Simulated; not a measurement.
# HfB2 (P6/mmm): energy less the reference against strain, fitted and tested on a withheld row

System: HfB2 (P6/mmm), 2 B and 1 Hf in the cell. From the study “HfB2 (P6/mmm): modes against biaxial strain in the (0001) plane, that of a and b”.

Method: DFT PBEsol, scalar-relativistic, plane waves, PAW; PAW set soft_1. Settings shared by all rows: cutoff 420 eV, 15×15×12 k-mesh. Spin-orbit coupling is left out, which can matter for the heavy elements here. The PAW files were made for PBE; the program adapts parts of them to the functional of the run, but their partial waves stay those of PBE, an approximation that was not tested in this session. Only the zone centre was solved, so an instability at another wavevector cannot show here.

Stress is positive in compression; energies are extrapolated to zero smearing, and E0 is that at rest; the edges not held and the atoms are relaxed in each cell; all runs use 15×15×12 k points and Methfessel-Paxton smearing of 0.2 eV.

Computed values, one withheld:

| strain (%) | energy less the reference (meV/atom) |
| --- | --- |
| -4 | 65.64 |
| -3 | 36.07 |
| -2 | 15.66 |
| -1 | 3.83 |
| 0 | 0.00 |
| 1 | 3.68 |
| 2 | 14.31 |
| 3 | 31.41 |
| 4 | ? |

What energy less the reference should the row at strain = 4 % hold? Fit a suitable law to the other rows.

**Law.** Counted from rest, the energy starts with the square of the strain, and a cubic term holds the first anharmonic part. In symbols, E = c2 x² + c3 x³, x in %, with energy less the reference in meV/atom.

**Fit.** Least squares on 7 rows gives c2 = 3.7511 and c3 = -0.087377.

| strain (%) | computed | fit | computed − fit |
| --- | --- | --- | --- |
| -4 | 65.64 | 65.610 | 0.030 |
| -3 | 36.07 | 36.119 | -0.049 |
| -2 | 15.66 | 15.703 | -0.043 |
| -1 | 3.83 | 3.838 | -0.008 |
| 1 | 3.68 | 3.664 | 0.016 |
| 2 | 14.31 | 14.305 | 0.005 |
| 3 | 31.41 | 31.401 | 0.009 |

The cubic term is negative, so stretching costs less than compression of the same size.

**Prediction.** At strain = 4 % the law predicts 54.425 meV/atom. The computed value is 54.56 meV/atom, 0.135 above the prediction. The row lies beyond the fitted rows, so this is an extrapolation. The miss is 4.7 times the rms residual of the fit, 0.028.

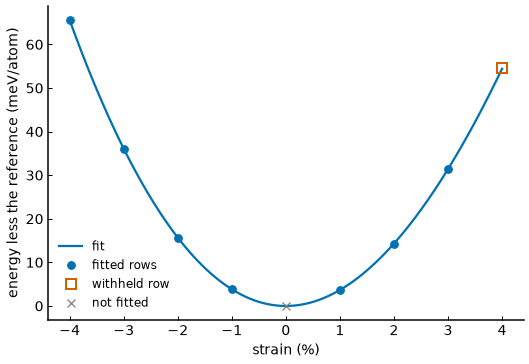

The rows, the fitted law and the withheld row.

Wall times in the study that this comes from, which may hold more runs than are used here (PBEsol, HfB2, 3 atoms, k-mesh 15×15×12, cutoff 420 eV), all on 4 threads of Arm Neoverse V1, shared host:

| run | runs | wall time |
| --- | --- | --- |
| cell relaxation | 10 | 7.9 to 15 s each |
| DFPT phonons | 9 | 38 to 41 s each |

[Hosts, paths, dates, database ids (printed as entryN), source tags and the programs' standing remarks are cut or masked in the printed files.]
